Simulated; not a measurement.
**TiS: single-point calculation**

TiS (P-6m2, 2 atoms in the cell), computed with DFT, PBEsol, all-electron LAPW, scalar-relativistic; levels and slopes on a fine mesh, independent-particle optical spectra, no spin polarisation.

The structure derives from a Materials Project entry.

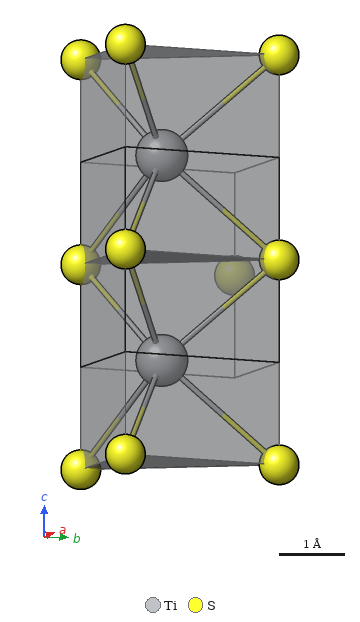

Figure 1. The structure as given in the input (polyhedral view of the cell of the calculation, seen at an oblique angle; polyhedra are completed across the faces of the cell).

Results in brief:

| quantity | value |
| --- | --- |
| outcome | converged |
| space group (tolerance 0.01 Å) | P-6m2 (187) |
| electrons in bands (core shells apart) | 26 |
| free energy | −34056.3875 eV |
| Fermi energy | 14.928 eV |
| pressure | 0.01 GPa |
| largest force (length of the vector) | under 0.001 eV/Å |
| hardware | 1 thread of Intel Xeon @ 2.90GHz (Ice Lake), 64 GiB of memory available, shared host |
| wall time | 2.6 min |
| peak memory | 0.56 GiB |

Notes:

Warnings of the run: the optical spectrum is taken on partly filled bands.

Input:
```yaml
crystal:
  lattice:
    - [3.22215691288, 0.0, 0.0]
    - [-1.61107845644, 2.79046974153, 0.0]
    - [0.0, 0.0, 3.18374959907]
  atoms:
    - { symbol: Ti, position: [0.666666666667, 0.333333333333, 0.0] }
    - { symbol: S, position: [0.0, 0.0, 0.5] }
kpoints:
  mp_grid: { grid: [12, 12, 12] }
scf:
  occupations: { method: fermi_dirac, width: 0.1 }
hamiltonian:
  xc: pbesol
  pseudopotentials: { kind: all_electron, lapw: { basis_error: 0.001 } }
output:
  forces: true
  stress: true
  eigenvalues: true
  eigenstates:
    nscf_kmesh: { grid: [20, 20, 16] }
    de_dk: true
    e_range: [-14, 14]
  optics:
    e_range: [0, 25]
    de: 0.2
    sigma: 0.2
    bands: { spectra_wanted_up_to: 25 }
    nscf_kmesh: { grid: [20, 20, 16] }
    drude_damping: 0.05
checkpoint:
  write: ck
  write_wavefunctions: false
```

Run as:
```bash
dft run input.yaml --threads 1 --pin off --max-ram 3072MiB --backend cpu --events-out ev --progress --plain --runs-dir out
```

The program's output:
```
LAPW: plane waves up to 8.113 Å⁻¹, error target 1.0e-3 eV per atom; small_component_spin mean_spin; S in spheres of 1.088 Å, 14 of its electrons in bands, Dirac shells []; Ti in spheres of 1.360 Å, 12 of its electrons in bands, Dirac shells [] (how accurate: hamiltonian.pseudopotentials.lapw.basis_error, Limitations)
Engine: dft, x86_64-unknown-linux-gnu
Pseudopotentials: kind: all_electron
Pseudopotential: Ti, LAPW, valence charge 12, lapw/all_electron/scalar/gaussian/Ti, Koelling and Harmon's equation, gaussian nucleus
Pseudopotential: S, LAPW, valence charge 14, lapw/all_electron/scalar/gaussian/S, Koelling and Harmon's equation, gaussian nucleus
Functional definition: PBEsol
  exchange = pbesol_x
  correlation = pbesol_c
Crystal: 2 atoms, lattice volume = 28.626 Å³
Basis set: ecut = 250.77248549636786 eV, 243 PW (Γ), exchange–correlation at level 2
Bands: 17, of which v1, the nominal top of the filled ones, is band 13 counted from 1 (12 counted from 0)
Symmetry: 12 space group operations
Space group: P-6m2 (ITA 187), of the structure as read, at distance tolerance 3.1e-5 Å
k-points: 133 of 1728 (time reversal used)
Non-local potential: Ti, projectors of the file, none
Non-local potential: S, projectors of the file, none
Initial density: superposition of atomic densities (chi_scale 0.1, normalization cell, long waves kept (reshape's long-wave potential 0.00 eV rms))
Initial wavefunctions: plane waves of lowest kinetic energy (no species holds an atomic orbital)
Functional: x = pbesol(κ = 0.804, μ = 0.12345679012345678), c = pbesol(β = 0.046)
iter 1 solved again at ethr=7.43e-4 eV; its pass at ethr=1.00e-1 eV (dr2=1.93e-1 eV) is discarded
SCF iter   1: F=—  HF=-34056.527325 eV  |F-HF|=—  |Δ(HF+E_count)|=         —  Δρ=2.65e-2  dr2=1.94e-1  ethr=7.43e-4  ⟨swp⟩=2.7  Hψ=15969  notcnv=0
preconditioner: auto → none  [metal: Δε(μ)=0.051 eV  Ē_g=8.705 eV  σ=0.100 eV  W_gap=0.13  n_scr=8 (ndim 8)  ℏωp=21.9 eV  f_vac=0.000  D(μ)=0.36/eV (n_scr^D=0)  sad-step TF]
SCF iter   2: F=—  HF=-34056.427730 eV  |F-HF|=—  |Δ(HF+E_count)|=   9.96e-2  Δρ=1.40e-2  dr2=6.92e-2  ethr=7.43e-4  ⟨swp⟩=2.8  Hψ=7098  notcnv=0
SCF iter   3: F=—  HF=-34056.390365 eV  |F-HF|=—  |Δ(HF+E_count)|=   3.74e-2  Δρ=8.43e-3  dr2=1.76e-2  ethr=2.66e-4  ⟨swp⟩=2.5  Hψ=7002  notcnv=0
iter 4 solved again at ethr=1.84e-6 eV; its pass at ethr=6.75e-5 eV (dr2=4.78e-4 eV) is discarded
SCF iter   4: F=—  HF=-34056.387610 eV  |F-HF|=—  |Δ(HF+E_count)|=         —  Δρ=1.35e-3  dr2=4.77e-4  ethr=1.84e-6  ⟨swp⟩=2.0  Hψ=11051  notcnv=0
the basis was enlarged: its passes take 268.0 KiB over the memory plan, 1 of 1 planned eigensolver slots
SCF iter   5: F=—  HF=-34056.387507 eV  |F-HF|=—  |Δ(HF+E_count)|=   1.02e-4  Δρ=2.22e-4  dr2=1.03e-5  ethr=1.83e-6  ⟨swp⟩=2.1  Hψ=6465  notcnv=0
SCF iter   6: F=—  HF=-34056.387508 eV  |F-HF|=—  |Δ(HF+E_count)|=   9.80e-7  Δρ=3.14e-5  dr2=2.15e-7  ethr=3.95e-8  ⟨swp⟩=2.5  Hψ=6567  notcnv=0
SCF iter   7: F=—  HF=-34056.387508 eV  |F-HF|=—  |Δ(HF+E_count)|=   9.90e-8  Δρ=4.75e-6  dr2=3.50e-9  ethr=8.28e-10  ⟨swp⟩=2.6  Hψ=6625  notcnv=0
SCF iter   8: F=—  HF=-34056.387508 eV  |F-HF|=—  |Δ(HF+E_count)|=   1.94e-9  Δρ=3.62e-7  dr2=2.79e-11  ethr=1.35e-11  ⟨swp⟩=2.9  Hψ=6714  notcnv=0
SCF iter   9: F=-34056.387508 eV  HF=-34056.387508 eV  |F-HF|=7.28e-12  |Δ(HF+E_count)|=  1.09e-10  Δρ=5.80e-8  dr2=7.27e-13  ethr=2.12e-12 (applied; sched 1.00e-12)  ⟨swp⟩=2.0  Hψ=6456  notcnv=0
SCF 1 converged in 9 iterations: F = -34056.387508 eV  dr2 = 7.27e-13
NSCF: frozen V_eff on 396 k-points
NSCF: frozen V_eff on 396 k-points
SCF converged after 9 iterations
Free energy (F): -34056.387508 eV
Harris-Foulkes:  -34056.387508 eV  (|F-HF|=7.28e-12)
Internal energy: -34056.371324 eV  (E = F + TS)
E sigma→0 (E₀):  -34056.379416 eV
Entropy (-TS):   -0.016185 eV (-8.092 meV/atom)
Fermi energy:    14.928267 eV
--- Per-component energies (eV) ---
  E_band       = -1305.904091
  E_kinetic    = 34321.830327
  E_xc         = -1805.332338
  E_electrostatic = -66572.869313  (all electrons and nuclei)
  E_smearing   = -0.016185  (= −TS)
  E_closure    = 0.000000  (closes the sum)
  E_atoms      = -34041.518475  (free atoms, spherical and without spin; not in F)
  Σ components = -34056.387508   (vs F -34056.387508, Δ=0.00e0)
  Basis errors (estimates in eV, not in F): energy 2.8e-4 per atom: plane waves 2.4e-4 (1.3e-4 summed), levels above the bands 5.2e-21, relativity 6.5e-9, radial functions 4.3e-5, core shells 1.5e-7; eigenvalues (radial functions only) 1.3e-6; not estimated: angular momenta, meshes, grids; target (lapw.basis_error) 1.0e-3; muffin-tin radii S 1.088 Å, Ti 1.360 Å
--- Forces (eV/Å), atoms counted from 1 ---
  atom   1  Ti     0.00000000     0.00000000    -0.00000000
  atom   2  S     -0.00000000    -0.00000000     0.00000000
  max |Σ_I F_I| component: 9.25e-18 eV/Å
--- Stress (GPa, compression-positive) ---
        0.012742       0.000000      -0.000000
        0.000000       0.012742       0.000000
       -0.000000       0.000000       0.014925
  P = ⅓ Tr σ = 0.0135 GPa (0.135 kbar)
--- Band table (eV; the first three rows and the last of 133) ---
  k-point 0: bands = ["-191.3099", "-136.3658", "-136.3596", "-136.3596", "-41.9540", "-18.3882", "-18.2045", "-18.2045", "-1.0061", "11.7686", "11.7686", "12.2111", "12.6520", "16.3090", "16.3090", "17.7355", "17.7355"]
  k-point 1: bands = ["-191.3099", "-136.3658", "-136.3596", "-136.3596", "-41.9528", "-18.4033", "-18.2033", "-18.2033", "-0.9248", "11.2715", "11.8103", "11.8103", "13.4390", "16.0338", "16.0338", "17.9067", "17.9067"]
  k-point 2: bands = ["-191.3099", "-136.3658", "-136.3596", "-136.3596", "-41.9497", "-18.4446", "-18.1997", "-18.1997", "-0.6918", "10.0572", "11.9251", "11.9251", "14.2948", "15.5365", "15.5365", "18.0543", "18.0543"]
  k-point 132: bands = ["-191.3099", "-136.3658", "-136.3596", "-136.3596", "-41.9076", "-18.5343", "-18.3532", "-18.3284", "1.4836", "8.2859", "8.6556", "10.1081", "14.7648", "17.1604", "17.4878", "18.4197", "19.2805"]
--- Fermi surface from the table of eigenstates, both spin states counted (twice the sheets' area in a run without spin) ---
  How far the three rows differ hints at the mesh's error and does not bound it.
  reading                E - E_F (eV)   area (Å⁻²)  resistivity times mean free path along x, y, z (Ω·m²), under one mean free path over the surface
  by tetrahedra               -0.0173        3.296  1.0552e-14  1.0552e-14  7.4668e-15
  by the states' slopes       -0.0118        3.898  8.0368e-15  8.0368e-15  7.4816e-15
  on every second point  not read: on its mesh, or on one of the eight of every second point, the electrons fill whole bands (an insulator's do; a metal wants a denser output.eigenstates.nscf_kmesh)
```
